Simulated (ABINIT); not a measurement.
BaF2 (Fm-3m): least direct gap against volume

The cell of BaF2 (Fm-3m) is scaled evenly and the response computed anew at each volume, on one mesh. The atoms keep their fractional positions.

Cell: a, b, c = 4.384, 4.384, 4.384 Å (primitive vectors), 3 atoms.

Method: ABINIT 10.8.3, LDA, independent particles, k-mesh 9×9×9, Lorentzian half width 0.04 eV.

Launch of the response step: `optic optic.abi`. The series took 4.6 min in all, its band step included, on 4 threads of Arm Neoverse V2 (shared host).

```tsv
V/V₀	V (Å³, primitive cell)	least direct gap (eV)
0.94	56.01	6.823
0.97	57.80	6.671
1.00	59.58	6.525
1.03	61.37	6.386
1.06	63.16	?
```

For small changes the quantity should be close to linear in ln V.

Working, on the rows shown:

| x = ln(V/V₀) | y = least direct gap |
| --- | --- |
| -0.0618754 | 6.823 |
| -0.0304592 | 6.671 |
| 0 | 6.525 |
| 0.0295588 | 6.386 |

Means: x̄ = -0.015694, ȳ = 6.6012. Σ(x − x̄)(y − ȳ) = -0.02221, Σ(x − x̄)² = 0.004645. Slope = -0.02221 / 0.004645 = -4.781; intercept = ȳ − slope · x̄ = 6.5262. The line misses the rows shown by at most 0.0012 eV.

**Question.** What does the fit predict for the withheld row, and how well does it do?

**Answer.** At x = 0.058269 the line gives y = 6.2476 eV. The run gave 6.253 eV, so the extrapolation is off by 0.0054 eV, 0.9 % of the range in the table.

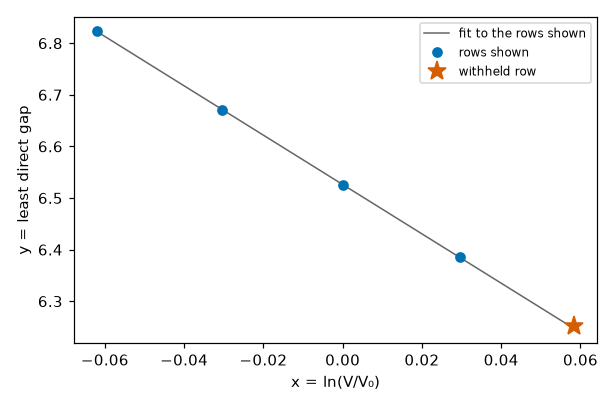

Between the rows on either side of x = 0 the slope is (6.386 − 6.671) / (0.029559 − (-0.030459)) = -4.749. That is a volume deformation potential of -4.7 eV: the least direct gap on this mesh widens by 47 meV for each per cent of compression. LDA gaps are as a rule too small. Spin-orbit coupling is left out.

[Logs are printed without paths, hosts, clocks, repeated set-up lines and the standing remarks that a program may print on its own settings, such as how far it seeks lower states.]
